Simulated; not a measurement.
**VCl2O: magnetic states**

This session on VCl2O sets out to find which magnetic order is lowest.

Program: an electronic-structure code. Level of theory: DFT PBE, scalar-relativistic, plane waves, PAW. These are calculated values, not measurements.

1 further run of the same task is left out (set aside as unsound or not needed).

## 1. Starting point

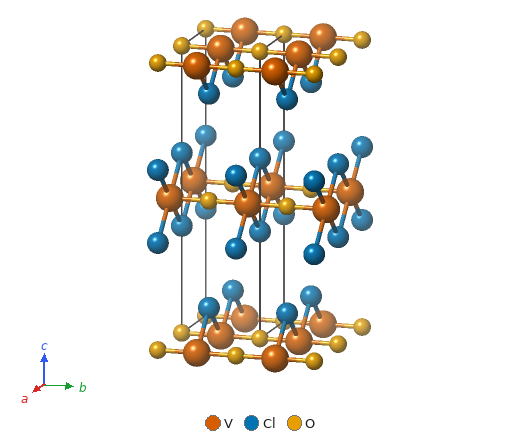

The starting structure, seen slightly off an axis (vanadium orange, chlorine blue, oxygen amber). 2×2×1 cells are drawn. Atoms on the faces are drawn again on the opposite ones. The cell drawn here is the conventional one.

Structure file:

```cif
data_structure
_symmetry_space_group_name_H-M 'P 1'
_symmetry_Int_Tables_number 1
_cell_length_a 7.0172
_cell_length_b 7.0172
_cell_length_c 7.0172
_cell_angle_alpha 150.967
_cell_angle_beta 149.917
_cell_angle_gamma 42.299
_cell_volume 83.85
loop_
_atom_site_label
_atom_site_type_symbol
_atom_site_fract_x
_atom_site_fract_y
_atom_site_fract_z
_atom_site_occupancy
V1 V 0.50000 0.00000 0.50000 1
Cl1 Cl 0.62718 0.62718 0.00000 1
Cl2 Cl 0.37282 0.37282 0.00000 1
O1 O 0.00000 0.00000 0.00000 1
```

Source of the structure: the Materials Project (structure only). It is taken as it stands there.

## 2. The base input

input.yaml reads:

```yaml
crystal:
  lattice:
    - [-1.758944, 1.82108, 6.544549]
    - [1.758944, -1.82108, 6.544549]
    - [1.758944, 1.82108, -6.544549]
  atoms:
    - { symbol: V, position: [0.5, 0.0, 0.5], spin: 0.88 }
    - { symbol: Cl, position: [0.627182, 0.627182, 0.0] }
    - { symbol: Cl, position: [0.372818, 0.372818, 0.0] }
    - { symbol: O, position: [0.0, 0.0, 0.0], spin: -0.12 }
basis:
  ecutwfc: 420
kpoints:
  mp_grid: { grid: [16, 16, 16] }
hamiltonian:
  xc: pbe
scf:
  occupations: { method: gaussian, width: 0.1 }
output:
  forces: true
  stress: true
  eigenvalues: true
  populations: true
  write_density: true
  write_potential: true
  elf: true
  volumetric_format: npy
magnetization:
  spin_polarized: true
```

Its results, from an earlier run: -1410.6866 eV/atom at zero smearing, pressure -2.15 GPa, largest force 0.231 eV/Å, no gap on the mesh, site moments V +0.80, O -0.10 μB, in 13 SCF cycles and 7 min.

## 3. Start: no spin polarisation

input.yaml reads:

```yaml
crystal:
  lattice:
    - [-1.758944, 1.82108, 6.544549]
    - [1.758944, -1.82108, 6.544549]
    - [1.758944, 1.82108, -6.544549]
  atoms:
    - { symbol: V, position: [0.5, 0.0, 0.5] }
    - { symbol: Cl, position: [0.627182, 0.627182, 0.0] }
    - { symbol: Cl, position: [0.372818, 0.372818, 0.0] }
    - { symbol: O, position: [0.0, 0.0, 0.0] }
basis:
  ecutwfc: 420
kpoints:
  mp_grid: { grid: [16, 16, 16] }
hamiltonian:
  xc: pbe
scf:
  occupations: { method: gaussian, width: 0.1 }
  lower_state_search: "off"
output:
  forces: true
  stress: true
  eigenvalues: true
```

Started as:

```bash
dft run input.yaml --threads 1 --pin off --max-ram 2560MiB --backend cpu --events-out ev --progress --plain --runs-dir out
```

Output (excerpt; [...] marks lines left out):

```text
Warning: RAYON_NUM_THREADS=1 ignored (pool sized by the plan → 1); use --threads N
[...]
Pseudopotentials: kind: paw
Pseudopotential: V, paw, valence charge 13, recommended cutoff 420 eV (normal), V.paw
Pseudopotential: Cl, paw, valence charge 7, recommended cutoff 420 eV (normal), Cl.paw
Pseudopotential: O, paw, valence charge 6, recommended cutoff 420 eV (normal), O.paw
Functional definition: PBE
[...]
Crystal: 4 atoms, lattice volume = 83.853 Å³
Basis set: ecut = 420 eV, 1639 PW (Γ), FFT grids on a1+a3, a2+a3, a3, exchange–correlation on 50×48×96 points (8 copies of the dense FFT grid, shifted against one another)
Bands: 21, of which v1, the nominal top of the filled ones, is band 17 counted from 1 (16 counted from 0)
[...]
Entropy (-TS):   -0.014983 eV (-3.746 meV/atom)
Fermi energy:    4.093703 eV
[...]
--- Forces (eV/Å), atoms counted from 1 ---
  atom   1  V     -0.00000000     0.00000000     0.00000000
  atom   2  Cl    -0.00000000     0.00000000    -0.11634592
  atom   3  Cl     0.00000000     0.00000000     0.11634592
  atom   4  O     -0.00000000     0.00000000     0.00000000
[...]
--- Stress (GPa, compression-positive) ---
       -5.470329       0.000000       0.000000
        0.000000      -4.485823      -0.000000
        0.000000      -0.000000      -0.486425
  P = ⅓ Tr σ = -3.4809 GPa (-34.809 kbar)
--- Band table (eV; the first three rows and the last of 621) ---
  k-point 0: bands = ["-61.4531", "-35.4040", "-35.2439", "-35.1119", "-14.5355", "-11.3212", "-10.9319", "-1.0931", "0.0834", "0.3518", "0.6616", "0.7852", "1.5510", "2.0525", "2.2966", "2.4283", "3.6493", "3.8442", "4.4897", "5.7562", "5.9445"]
[...]
```

It took 85 s on 1 thread of Arm Neoverse N1, shared host; peak memory 0.97 GiB.

Read-out: -1410.6248 eV/atom at zero smearing, pressure -3.48 GPa, largest force 0.116 eV/Å and no gap on the mesh.

## 4. Magnetic start: ferromagnetic

input.yaml, as its differences from that of step 3:

```diff
@@ -6,3 +6,3 @@
   atoms:
-    - { symbol: V, position: [0.5, 0.0, 0.5] }
+    - { symbol: V, position: [0.5, 0.0, 0.5], spin: 2.0 }
     - { symbol: Cl, position: [0.627182, 0.627182, 0.0] }
@@ -23 +23,4 @@
   eigenvalues: true
+  populations: true
+magnetization:
+  spin_polarized: true
```

Started as:

```bash
dft run input.yaml --threads 1 --pin off --max-ram 2560MiB --backend cpu --events-out ev --progress --plain --runs-dir out
```

Output:

```text
Warning: RAYON_NUM_THREADS=1 ignored (pool sized by the plan → 1); use --threads N
basis.fft_grid_basis auto: the FFT boxes are laid along the combinations [[1, 0, 1], [0, 1, 1], [0, 0, 1]] of the cell's own vectors, 3.642, 3.518 and 7.017 Å long. The dense box has 25×24×48 points. Along the cell's own vectors, as sized, it would have 48×48×48, 3.84 times as many. Of the 8 symmetry operations that the crystal satisfies within crystal.symmetry.tolerance (time reversal apart; of a slab, those that keep its plane) the dense box along the cell's own vectors carries 8, and the one as laid loses 6 of those. basis.fft_grid_basis: typed keeps the cell's own vectors: state it where this run's energies or levels are differenced outside the engine with another run's, or held beside a run that keeps those vectors.
Engine: dft, aarch64-unknown-linux-gnu
[... 5 set-up lines as earlier in the session ...]
  parameter kappa = 0.804
  parameter beta = 0.06672455060314922
  exchange = pbe_x(kappa = kappa, mu = beta*pi^2/3)
  correlation = pbe_c(beta = beta)
Crystal: 4 atoms, lattice volume = 83.853 Å³
Basis set: ecut = 420 eV, 1639 PW (Γ), FFT grids on a1+a3, a2+a3, a3, exchange–correlation on 50×48×96 points (8 copies of the dense FFT grid, shifted against one another)
Bands: 22, of which v1, the nominal top of the filled ones, is band 17 counted from 1 (16 counted from 0)
Symmetry: 8 space group operations
Space group: Immm (ITA 71), of the structure as read, at distance tolerance 4.4e-5 Å
Magnetic group: BNS 71.533 (UNI 631), of the structure as read, at distance tolerance 4.4e-5 Å
k-points: 621 of 4096
Non-local potential: V, projectors of the file, l = 0: 3, l = 1: 2, l = 2: 3, l = 3: 1
Non-local potential: Cl, projectors of the file, l = 0: 2, l = 1: 2, l = 2: 2
Non-local potential: O, projectors of the file, l = 0: 2, l = 1: 2, l = 2: 1
PAW form: soft (Blöchl's): semilocal exchange-correlation on the pseudo side does not see the compensation charge
PAW one-centre angular grid: V, 590 points (default); XC on 64 Gauss nodes
PAW one-centre angular grid: Cl, 110 points (default); XC on 64 Gauss nodes
PAW one-centre angular grid: O, 110 points (default); XC on 64 Gauss nodes
Initial density: superposition of atomic densities (chi_scale 0.1, normalization cell, long waves kept (reshape's long-wave potential 0.11 eV rms))
Starting moments: Σ|m| = 2 μB on 1 of 4 sites
Initial wavefunctions: pseudopotential atomic-orbital guess
Functional: x = pbe(κ = 0.804, μ = 0.2195149727645171), c = pbe(β = 0.06672455060314922)
SCF iter   1: F=—  HF=-5643.639258 eV  |F-HF|=—  |Δ(HF+E_count)|=         —  Δρ=5.79e-2 (↑4.15e-2 ↓5.79e-2)  dr2=1.37e1  dr2_m=3.85e-1  M=1.044 μB ∫|m|=2.064 μB  β_m=0.30  ethr=3.10e-3  ⟨swp⟩=5.9  Hψ=124654  notcnv=0
preconditioner: auto → Kerker (q_TF=auto, 2.336 Å⁻¹)  [metal: Δε(μ)=0.006 eV  Ē_g=8.699 eV  σ=0.100 eV  W_gap=0.03  n_scr=20 (ndim 8)  ℏωp=20.3 eV  f_vac=0.137  D(μ)=2.03/eV (n_scr^D=12)]
spin=Collinear: Kerker preconditioning applied to the charge; magnetization (m = ρ↑ − ρ↓) channel mixes plain (no charge-response kernel on spin).
SCF iter   2: F=—  HF=-5642.913761 eV  |F-HF|=—  |Δ(HF+E_count)|=   7.25e-1  Δρ=4.42e-2 (↑4.42e-2 ↓2.26e-2)  dr2=1.88e0  dr2_m=5.43e-1  M=1.000 μB ∫|m|=1.459 μB  β_m=0.30  ethr=3.10e-3  ⟨swp⟩=3.0  Hψ=65965  notcnv=0  defer=952
SCF iter   3: F=—  HF=-5642.790257 eV  |F-HF|=—  |Δ(HF+E_count)|=   1.24e-1  Δρ=2.29e-2 (↑2.29e-2 ↓1.84e-2)  dr2=7.87e-1  dr2_m=2.35e-1  M=1.000 μB ∫|m|=1.544 μB  β_m=0.30  ethr=3.10e-3  ⟨swp⟩=2.1  Hψ=44044  notcnv=0  defer=953
SCF iter   4: F=—  HF=-5642.730821 eV  |F-HF|=—  |Δ(HF+E_count)|=   5.94e-2  Δρ=1.48e-2 (↑1.31e-2 ↓1.48e-2)  dr2=3.33e-1  dr2_m=1.20e-1  M=1.000 μB ∫|m|=1.531 μB  β_m=0.30  ethr=2.38e-3  ⟨swp⟩=2.5  Hψ=44162  notcnv=0  defer=953
SCF iter   5: F=—  HF=-5642.703975 eV  |F-HF|=—  |Δ(HF+E_count)|=   2.68e-2  Δρ=1.16e-2 (↑1.16e-2 ↓9.75e-3)  dr2=6.62e-2  dr2_m=7.81e-2  M=1.000 μB ∫|m|=1.459 μB  β_m=0.30  ethr=1.01e-3  ⟨swp⟩=2.1  Hψ=41332  notcnv=0  defer=1017
SCF iter   6: F=—  HF=-5642.717145 eV  |F-HF|=—  |Δ(HF+E_count)|=   1.32e-2  Δρ=9.47e-3 (↑6.01e-3 ↓9.47e-3)  dr2=5.42e-2  dr2_m=3.92e-2  M=1.000 μB ∫|m|=1.472 μB  β_m=1.00  ethr=2.01e-4  ⟨swp⟩=2.3  Hψ=44826  notcnv=0  defer=1018
SCF iter   7: F=—  HF=-5642.735157 eV  |F-HF|=—  |Δ(HF+E_count)|=   1.80e-2  Δρ=2.59e-3 (↑2.59e-3 ↓1.95e-3)  dr2=1.05e-2  dr2_m=1.84e-3  M=1.000 μB ∫|m|=1.434 μB  β_m=0.30  ethr=1.64e-4  ⟨swp⟩=3.0  Hψ=57531  notcnv=0  defer=1018
SCF iter   8: F=—  HF=-5642.743651 eV  |F-HF|=—  |Δ(HF+E_count)|=   8.49e-3  Δρ=1.91e-3 (↑1.91e-3 ↓1.86e-3)  dr2=4.49e-3  dr2_m=1.22e-3  M=1.000 μB ∫|m|=1.412 μB  β_m=0.30  ethr=3.17e-5  ⟨swp⟩=2.0  Hψ=54127  notcnv=0  defer=1018
Mixer restart at iter 8: flushing history
spin-set hold released at iteration 8 (site moments contracting): the magnetisation degrees of freedom join the quasi-Newton model from the next iteration; the mixer history was flushed
SCF iter   9: F=—  HF=-5642.745469 eV  |F-HF|=—  |Δ(HF+E_count)|=   1.82e-3  Δρ=1.50e-3 (↑1.28e-3 ↓1.50e-3)  dr2=1.31e-3  dr2_m=1.10e-3  M=1.000 μB ∫|m|=1.403 μB  β_m=0.65  ethr=1.36e-5  ⟨swp⟩=1.0  Hψ=26958  notcnv=0  defer=1018
SCF iter  10: F=—  HF=-5642.750199 eV  |F-HF|=—  |Δ(HF+E_count)|=   4.73e-3  Δρ=1.54e-3 (↑1.54e-3 ↓2.76e-4)  dr2=1.47e-3  dr2_m=6.07e-4  M=1.000 μB ∫|m|=1.364 μB  β_m=0.82  ethr=3.98e-6  ⟨swp⟩=2.0  Hψ=46304  notcnv=0  defer=1018
SCF iter  11: F=—  HF=-5642.751247 eV  |F-HF|=—  |Δ(HF+E_count)|=   1.05e-3  Δρ=1.38e-3 (↑1.11e-3 ↓1.38e-3)  dr2=5.57e-3  dr2_m=3.50e-5  M=1.000 μB ∫|m|=1.354 μB  β_m=0.65  ethr=3.98e-6  ⟨swp⟩=2.0  Hψ=49236  notcnv=0  defer=1018  recentre
SCF iter  12: F=—  HF=-5642.750618 eV  |F-HF|=—  |Δ(HF+E_count)|=   6.29e-4  Δρ=8.26e-4 (↑8.26e-4 ↓1.60e-4)  dr2=5.87e-4  dr2_m=1.24e-4  M=1.000 μB ∫|m|=1.348 μB  β_m=0.65  ethr=3.98e-6  ⟨swp⟩=2.1  Hψ=46202  notcnv=0  defer=1024
SCF iter  13: F=—  HF=-5642.750652 eV  |F-HF|=—  |Δ(HF+E_count)|=   3.47e-5  Δρ=2.14e-4 (↑2.14e-4 ↓8.96e-5)  dr2=2.05e-5  dr2_m=1.66e-5  M=1.000 μB ∫|m|=1.340 μB  β_m=0.82  ethr=1.78e-6  ⟨swp⟩=1.6  Hψ=34206  notcnv=0  defer=1024
SCF iter  14: F=—  HF=-5642.750675 eV  |F-HF|=—  |Δ(HF+E_count)|=   2.31e-5  Δρ=3.50e-5 (↑3.50e-5 ↓1.57e-5)  dr2=1.49e-6  dr2_m=4.24e-7  M=1.000 μB ∫|m|=1.336 μB  β_m=0.91  ethr=6.22e-8  ⟨swp⟩=2.0  Hψ=44551  notcnv=0  defer=1024
SCF iter  15: F=—  HF=-5642.750676 eV  |F-HF|=—  |Δ(HF+E_count)|=   2.45e-7  Δρ=5.50e-6 (↑5.50e-6 ↓4.06e-6)  dr2=4.06e-7  dr2_m=1.59e-9  M=1.000 μB ∫|m|=1.335 μB  β_m=0.96  ethr=4.50e-9  ⟨swp⟩=2.2  Hψ=41016  notcnv=0  defer=1024
SCF iter  16: F=—  HF=-5642.750676 eV  |F-HF|=—  |Δ(HF+E_count)|=   3.96e-8  Δρ=3.90e-6 (↑3.90e-6 ↓2.45e-6)  dr2=1.05e-7  dr2_m=2.12e-9  M=1.000 μB ∫|m|=1.335 μB  β_m=0.98  ethr=1.23e-9  ⟨swp⟩=1.0  Hψ=26320  notcnv=0  defer=1024
SCF iter  17: F=-5642.750676 eV  HF=-5642.750676 eV  |F-HF|=1.27e-10  |Δ(HF+E_count)|=   4.02e-9  Δρ=1.26e-6 (↑1.26e-6 ↓7.82e-7)  dr2=4.28e-9  dr2_m=1.31e-10  M=1.000 μB ∫|m|=1.335 μB  ethr=3.03e-10  ⟨swp⟩=9.4  Hψ=93512  notcnv=0
SCF 1 converged in 17 iterations: F = -5642.750676 eV  dr2 = 4.28e-9
SCF converged after 17 iterations
Magnetization: 1.0000 μB (17.0000 up, 16.0000 down)
Absolute magnetization: 1.3345 μB (∫|ρ↑−ρ↓|, with the PAW one-centre terms)
Spin contamination: 0.0213 ħ² per cell (⟨S²⟩ above its minimum at these occupations)
Per-site moments (μB) at R_I (Å): [(0.7999738259651786, 0.7511955), (-0.012619169746892459, 0.9989913980171943), (-0.01261916974689257, 0.9989913980171944), (-0.10207096166511526, 0.7511955)]
Free energy (F): -5642.750676 eV
Harris-Foulkes:  -5642.750676 eV  (|F-HF|=1.27e-10)
Internal energy: -5642.741791 eV  (E = F + TS)
E sigma→0 (E₀):  -5642.746233 eV
Entropy (-TS):   -0.008885 eV (-2.221 meV/atom)
Fermi energy:    3.635855 eV
--- Per-component energies (eV) ---
  E_band       = -394.662487
  E_kinetic    = 827.156293
  E_local      = -3431.535247  (includes V_loc(G=0)·N_el)
  E_nonlocal   = 56.218776
  E_hartree    = 1438.090828
  E_xc         = -416.051014
  E_vxc        = -500.205727  (∫ρ·V_xc dr)
  E_paw        = -2586.561127  (= ΣΔE_a)
  E_vpaw       = -222.478186  (= ΣTr[D̂ρ^β])
  E_aug_tail   = 0.002833  (compensation charges beyond the density's cutoff)
  E_ewald      = -1530.063133
  E_smearing   = -0.008885  (= −TS)
  E_closure    = -0.000000  (closes the sum)
  Σ components = -5642.750676   (vs F -5642.750676, Δ=0.00e0)
--- Forces (eV/Å), atoms counted from 1 ---
  atom   1  V     -0.00000000     0.00000000     0.00000000
  atom   2  Cl    -0.00000000     0.00000000    -0.23084640
  atom   3  Cl     0.00000000     0.00000000     0.23084640
  atom   4  O     -0.00000000     0.00000000     0.00000000
  max |Σ_I F_I| component: 2.78e-17 eV/Å
--- Stress (GPa, compression-positive) ---
       -1.474423       0.000000       0.000000
        0.000000      -3.791149      -0.000000
        0.000000      -0.000000      -1.194760
  P = ⅓ Tr σ = -2.1534 GPa (-21.534 kbar)
--- Band table (eV; the first three rows and the last of 1242) ---
  k-point 0 ↑: bands = ["-61.8658", "-35.7929", "-35.6057", "-35.5986", "-14.5337", "-11.2789", "-10.8855", "-1.1351", "0.0957", "0.3127", "0.6898", "0.8042", "1.4972", "2.1076", "2.3459", "2.4529", "2.9338", "3.5286", "4.1642", "5.6200", "5.7583", "9.8237"]
  k-point 1 ↑: bands = ["-61.8657", "-35.7950", "-35.6054", "-35.5997", "-14.4956", "-11.2631", "-10.8773", "-1.1029", "0.0440", "0.1734", "0.6070", "0.6469", "1.5534", "2.0667", "2.2013", "2.3326", "3.0537", "3.7138", "4.1802", "5.7257", "5.7910", "10.0012"]
  k-point 2 ↑: bands = ["-61.8654", "-35.8008", "-35.6045", "-35.6028", "-14.3857", "-11.2169", "-10.8542", "-1.0085", "-0.2105", "-0.1104", "0.3794", "0.4072", "1.4772", "1.5706", "2.1756", "2.3521", "3.2354", "4.0730", "4.2781", "5.6625", "6.2228", "10.4459"]
  k-point 620 ↓: bands = ["-60.7880", "-35.2198", "-34.3043", "-34.2753", "-14.6744", "-11.2008", "-10.9910", "-0.4651", "0.2486", "0.2573", "0.5005", "0.5841", "1.4984", "1.7124", "2.1734", "2.3055", "4.3003", "4.7401", "4.8543", "6.1729", "6.5583", "10.8520"]
--- Löwdin populations: 4 sites ---
  site symbol       q [e]    m [muB]
     0      V     11.8108     1.1541
     1     Cl      7.2570    -0.0173
     2     Cl      7.2570    -0.0173
     3      O      6.5560    -0.1311
  spilling = 0.003612 (of n_electrons = 33.000000)
```

It took 5.9 min on 1 thread of Arm Neoverse N1, shared host; peak memory 1.5 GiB.

Read-out: -1410.6866 eV/atom at zero smearing, pressure -2.15 GPa, largest force 0.231 eV/Å and no gap on the mesh. Site moments in spheres: V +0.80, O -0.10 μB; cell moment 1.00 μB.

[end of part 1 of 3]
